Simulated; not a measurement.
# C3H8BCl2N: one molecule under many settings, part 2 of 2

Gaussian basis; the settings change from run to run. Earlier steps stand in the parts before.

## (6) BLYP/def2-TZVPP

Options: multiplicity 3, high accuracy.

in.yaml

```yaml
crystal:
  periodic: [false, false, false]
  atoms:
    - {symbol: C, position_ang: [-0.626929, -0.334259, 1.697682]}
    - {symbol: C, position_ang: [-0.080251, -0.936995, 0.416376]}
    - {symbol: N, position_ang: [0.327469, 0.070252, -0.556410]}
    - {symbol: C, position_ang: [-0.763546, 0.561926, -1.371996]}
    - {symbol: B, position_ang: [1.630614, 0.535715, -0.651745]}
    - {symbol: Cl, position_ang: [2.105694, 1.768391, -1.827274]}
    - {symbol: Cl, position_ang: [2.904321, -0.081839, 0.410117]}
    - {symbol: H, position_ang: [0.144747, 0.249593, 2.203138]}
    - {symbol: H, position_ang: [-1.480541, 0.319560, 1.505618]}
    - {symbol: H, position_ang: [-0.957875, -1.123372, 2.376695]}
    - {symbol: H, position_ang: [0.774804, -1.573382, 0.642524]}
    - {symbol: H, position_ang: [-0.836441, -1.570808, -0.058510]}
    - {symbol: H, position_ang: [-1.566637, 0.959263, -0.744189]}
    - {symbol: H, position_ang: [-1.177576, -0.248516, -1.980730]}
    - {symbol: H, position_ang: [-0.419752, 1.353871, -2.031995]}
basis:
  gaussian: {orbitals: def2-TZVPP}
magnetization: {spin_polarized: true, initial_magnetization: 2}
hamiltonian: {xc: {name: BLYP}}
accuracy: high
output: {forces: true}
```

Run with:

```
$ dft run in.yaml --threads 4 --pin off --events-out ev --progress --plain --max-ram 11315MiB
```

What it wrote, cut to the lines that bear on the results:

```text
Functional definition: BLYP
  name "BLYP"
  cite "Becke, Phys. Rev. A 38, 3098 (1988) doi:10.1103/PhysRevA.38.3098"
  cite "Lee, Yang & Parr, Phys. Rev. B 37, 785 (1988) doi:10.1103/PhysRevB.37.785"
[...]
6218 factors; integrals over basis functions are off by at most 6.7e-8 eV
[...]
mean field -30451.09424958 eV, -1119.0570731791 hartree, gradient 9.0e-8 eV, S^2 2.004724; 8 other end points of the search recorded, 0 dependent functions left out
[...]
reference -30451.09431785 eV, -1119.0570756881 hartree; 37, 35 occupied and 314, 316 virtual orbitals, 6218 factors
Total energy: -30451.09431785 eV, -1119.0570756881 hartree
Atom 0 at    -0.626929    -0.334259     1.697682 Å, force    -0.156052     0.429956     0.595964 eV/Å
Atom 1 at    -0.080251    -0.936995     0.416376 Å, force     0.123789    -0.415389    -0.672411 eV/Å
[...]
Atom 5 at     2.105694     1.768391    -1.827274 Å, force     0.075427     0.895237    -0.887684 eV/Å
Atom 6 at     2.904321    -0.081839     0.410117 Å, force     0.759176    -0.512134     0.917861 eV/Å
Atom 7 at     0.144747     0.249593     2.203138 Å, force     0.086651     0.062710     0.064531 eV/Å
Atom 8 at    -1.480541     0.319560     1.505618 Å, force    -0.128071     0.072914    -0.029254 eV/Å
Atom 9 at    -0.957875    -1.123372     2.376695 Å, force    -0.005885    -0.175831     0.027780 eV/Å
Atom 10 at     0.774804    -1.573382     0.642524 Å, force     0.262474     0.019109     0.051855 eV/Å
Atom 11 at    -0.836441    -1.570808    -0.058510 Å, force    -0.265739    -0.052042    -0.072113 eV/Å
Atom 12 at    -1.566637     0.959263    -0.744189 Å, force    -0.254072    -0.028485     0.181295 eV/Å
Atom 13 at    -1.177576    -0.248516    -1.980730 Å, force    -0.148418    -0.320278    -0.107676 eV/Å
Atom 14 at    -0.419752     1.353871    -2.031995 Å, force     0.105345     0.066999    -0.072230 eV/Å
Dipole moment:    -1.175810    -0.357431     0.194878 e Å
```

It took 76 s on 4 threads of Arm Neoverse V2, shared host; peak memory 4.4 GiB.

Largest force 6.404 eV/Å, dipole 5.98 D, ⟨S²⟩ 2.005.

## (7) PBEsol/cc-pVDZ

Options: D3(BJ) with three-body dispersion.

Edit in.yaml of step 6 so:

```diff
@@ -19,6 +19,3 @@
 basis:
-  gaussian: {orbitals: def2-TZVPP}
-magnetization: {spin_polarized: true, initial_magnetization: 2}
-hamiltonian: {xc: {name: BLYP}}
-accuracy: high
-output: {forces: true}
+  gaussian: {orbitals: cc-pVDZ}
+hamiltonian: {xc: {name: PBEsol}, dispersion: d3bjatm}
```

The command is unchanged.

What it wrote:

```text
Functional definition: PBEsol
  name "PBEsol"
  cite "Perdew et al., Phys. Rev. Lett. 100, 136406 (2008) doi:10.1103/PhysRevLett.100.136406"
  cite "Perdew, Burke & Ernzerhof, Phys. Rev. Lett. 77, 3865 (1996) doi:10.1103/PhysRevLett.77.3865"
  parent pbesol
  exchange = pbesol_x
  correlation = pbesol_c
1884 factors; their error is unknown
mean field evaluation 1: about -30366.7303 eV, gradient 7.0e1 eV
mean field evaluation 2: about -30333.7214 eV, gradient 1.3e2 eV
mean field evaluation 4: about -30378.8354 eV, gradient 7.6e0 eV
mean field evaluation 8: about -30378.9545 eV, gradient 2.4e-1 eV
mean field evaluation 16: about -30378.8648 eV, gradient 3.8e-4 eV
mean field -30378.86476034 eV, -1116.4026884085 hartree, gradient 8.5e-5 eV, S^2 0.000000; 0 other end points of the search recorded, 0 dependent functions left out
reference -30378.86479799 eV, -1116.4026897920 hartree; 36, 36 occupied and 110, 110 virtual orbitals, 1884 factors
Total energy: -30379.03793135 eV, -1116.4090523257 hartree
```

It took 1.9 s on 4 threads of Arm Neoverse V2, shared host.

## (8) LC-wPBE/def2-TZVP

This run has atoms shaken by 0.15 Å, density fitting with cc-pVTZ-jkfit, a grid of angular degree 47.

in.yaml

```yaml
crystal:
  periodic: [false, false, false]
  atoms:
    - {symbol: C, position_ang: [-0.450522, -0.258953, 1.794484]}
    - {symbol: C, position_ang: [0.057852, -0.742529, 0.641305]}
    - {symbol: N, position_ang: [0.469332, 0.110481, -0.751993]}
    - {symbol: C, position_ang: [-0.665507, 0.430666, -1.488321]}
    - {symbol: B, position_ang: [1.822827, 0.368712, -0.691091]}
    - {symbol: Cl, position_ang: [2.044776, 1.699110, -2.038522]}
    - {symbol: Cl, position_ang: [2.776357, -0.113741, 0.394506]}
    - {symbol: H, position_ang: [-0.092522, 0.259283, 2.403574]}
    - {symbol: H, position_ang: [-1.401880, 0.328494, 1.492690]}
    - {symbol: H, position_ang: [-0.863721, -1.169535, 2.501197]}
    - {symbol: H, position_ang: [0.901647, -1.341122, 0.716848]}
    - {symbol: H, position_ang: [-0.926681, -1.859699, -0.019877]}
    - {symbol: H, position_ang: [-1.610561, 0.825154, -0.664375]}
    - {symbol: H, position_ang: [-1.360991, -0.360995, -1.926459]}
    - {symbol: H, position_ang: [-0.312934, 1.347782, -1.833424]}
basis:
  gaussian: {orbitals: def2-TZVP, fitting: {mean_field: cc-pVTZ-jkfit}, final_grid: {core_spheres: 20, valence_spheres: 16, degree: 47}}
hamiltonian: {xc: {name: LC-wPBE}}
output: {forces: true}
```

Launched as before.

What it wrote, cut to the lines that bear on the results:

```text
Functional definition: LC-wPBE
  name "LC-wPBE"
  cite "Vydrov & Scuseria, J. Chem. Phys. 125, 234109 (2006) doi:10.1063/1.2409292"
  cite "Heyd & Scuseria, J. Chem. Phys. 120, 7274 (2004) doi:10.1063/1.1668634"
  cite "Ernzerhof & Perdew, J. Chem. Phys. 109, 3313 (1998) doi:10.1063/1.476928"
  cite "Perdew, Burke & Ernzerhof, Phys. Rev. Lett. 77, 3865 (1996) doi:10.1103/PhysRevLett.77.3865"
  parent pbe
[...]
877 factors; integrals over basis functions are off by at most 4.8e-1 eV
877 factors; integrals over basis functions are off by at most 5.9e-6 eV
[...]
mean field -30441.08204228 eV, -1118.6891313474 hartree, gradient 2.9e-5 eV, S^2 0.000000; 0 other end points of the search recorded, 0 dependent functions left out
[...]
reference -30441.08204229 eV, -1118.6891313477 hartree; 36, 36 occupied and 241, 241 virtual orbitals, 877 factors
[...]
Atom 5 at     2.044776     1.699110    -2.038522 Å, force     1.247472    -0.887744     0.852148 eV/Å
Atom 6 at     2.776357    -0.113741     0.394506 Å, force     6.656586    -2.246898     5.716887 eV/Å
Atom 7 at    -0.092522     0.259283     2.403574 Å, force     7.155193     8.323793     8.829115 eV/Å
Atom 8 at    -1.401880     0.328494     1.492690 Å, force     0.999874    -0.886263     0.800521 eV/Å
Atom 9 at    -0.863721    -1.169535     2.501197 Å, force     0.907122     2.027957    -2.082614 eV/Å
Atom 10 at     0.901647    -1.341122     0.716848 Å, force     1.131141    -1.328605     0.472158 eV/Å
Atom 11 at    -0.926681    -1.859699    -0.019877 Å, force     2.589761     3.301852     1.952480 eV/Å
Atom 12 at    -1.610561     0.825154    -0.664375 Å, force     2.852190    -0.792598    -1.942883 eV/Å
Atom 13 at    -1.360991    -0.360995    -1.926459 Å, force     2.032260     0.838782    -0.484579 eV/Å
Atom 14 at    -0.312934     1.347782    -1.833424 Å, force    -0.795498     1.466617    -2.683575 eV/Å
Dipole moment:    -0.312594    -0.341706     0.585600 e Å
```

Wall time 8 s (4 threads of Arm Neoverse V2, shared host); peak memory 0.98 GiB.

Largest force 14.462 eV/Å, dipole 3.59 D.

## (9) B3LYP5/def2-TZVPP

Options: multiplicity 3, coordinates scaled by 1.12, high accuracy.

in.yaml

```yaml
crystal:
  periodic: [false, false, false]
  atoms:
    - {symbol: C, position_ang: [-0.702161, -0.374370, 1.901404]}
    - {symbol: C, position_ang: [-0.089881, -1.049435, 0.466341]}
    - {symbol: N, position_ang: [0.366765, 0.078683, -0.623179]}
    - {symbol: C, position_ang: [-0.855172, 0.629357, -1.536635]}
    - {symbol: B, position_ang: [1.826287, 0.600001, -0.729955]}
    - {symbol: Cl, position_ang: [2.358377, 1.980598, -2.046547]}
    - {symbol: Cl, position_ang: [3.252840, -0.091659, 0.459331]}
    - {symbol: H, position_ang: [0.162117, 0.279544, 2.467514]}
    - {symbol: H, position_ang: [-1.658206, 0.357907, 1.686292]}
    - {symbol: H, position_ang: [-1.072820, -1.258176, 2.661898]}
    - {symbol: H, position_ang: [0.867781, -1.762188, 0.719626]}
    - {symbol: H, position_ang: [-0.936814, -1.759305, -0.065531]}
    - {symbol: H, position_ang: [-1.754634, 1.074375, -0.833491]}
    - {symbol: H, position_ang: [-1.318885, -0.278337, -2.218418]}
    - {symbol: H, position_ang: [-0.470123, 1.516335, -2.275835]}
basis:
  gaussian: {orbitals: def2-TZVPP}
magnetization: {spin_polarized: true, initial_magnetization: 2}
hamiltonian: {xc: {name: B3LYP5}}
accuracy: high
```

Launched as before.

What it wrote, cut to the lines that bear on the results:

```text
Functional definition: B3LYP5
  name "B3LYP5"
  cite "Stephens, Devlin, Chabalowski & Frisch, J. Phys. Chem. 98, 11623 (1994) doi:10.1021/j100096a001"
  cite "Becke, Phys. Rev. A 38, 3098 (1988) doi:10.1103/PhysRevA.38.3098"
  cite "Lee, Yang & Parr, Phys. Rev. B 37, 785 (1988) doi:10.1103/PhysRevB.37.785"
  cite "Vosko, Wilk & Nusair, Can. J. Phys. 58, 1200 (1980) doi:10.1139/p80-159"
[...]
6283 factors; integrals over basis functions are off by at most 1.3e-7 eV
[...]
mean field -30444.66112408 eV, -1118.8206601774 hartree, gradient 4.1e-8 eV, S^2 2.012414; 2 other end points of the search recorded, 0 dependent functions left out
reference -30444.66117558 eV, -1118.8206620701 hartree; 37, 35 occupied and 314, 316 virtual orbitals, 6283 factors
Total energy: -30444.66117558 eV, -1118.8206620701 hartree
```

Run time: 74 s. Hardware: 4 threads of Arm Neoverse V2, shared host; peak memory 4.7 GiB.

⟨S²⟩ 2.012.

## (10) All runs side by side

```csv
level,charge,multiplicity,geometry,functions,energy (eV),time
wPBEh/6-31G*,0,1,shaken,129,-30434.743,3.1 s
wB97M-V/aug-cc-pVDZ,0,1,"relaxed, point charge",241,-30457.512,24 s
RPA/x2c-TZVPPall,0,1,scaled,351,-30502.157,86 s
r2SCAN0/aug-pcseg-2,0,1,relaxed,514,-30454.401,40 s
BLYP/def2-TZVPP,0,3,relaxed,351,-30451.094,76 s
PBEsol/cc-pVDZ,0,1,relaxed,146,-30379.038,1.9 s
LC-wPBE/def2-TZVP,0,1,shaken,277,-30441.082,8 s
B3LYP5/def2-TZVPP,0,3,scaled,351,-30444.661,74 s
```

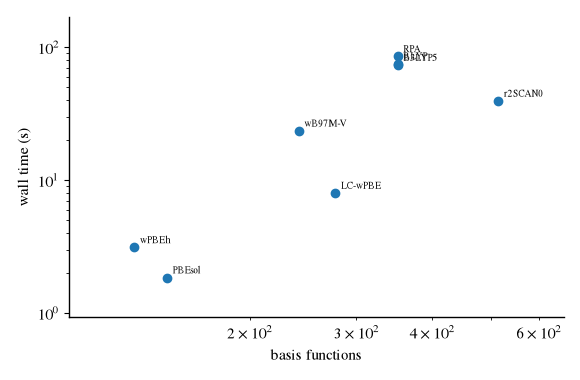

Wall time against the number of basis functions (shared host).

## (11) What came out

The summary covers parts 1 to 2.

```
                                         quantity                   value
                                             runs                       8
                                         quickest   PBEsol/cc-pVDZ, 1.9 s
                                          slowest  RPA/x2c-TZVPPall, 86 s
spread of total energies, same state and geometry                 75.4 eV
```

Run time spans a factor of 46, from PBEsol/cc-pVDZ to RPA/x2c-TZVPPall. The jobs differ in tasks and options as well as level. Total energies at one charge and spin differ by 75 eV between levels, so only differences within one level mean anything. At the PBE0-D4/def2-TZVP geometry and in the same state, the sound runs without point charges leave forces up to 0.22 eV/Å (r2SCAN0/aug-pcseg-2), against 34.6 eV/Å where the atoms were moved.
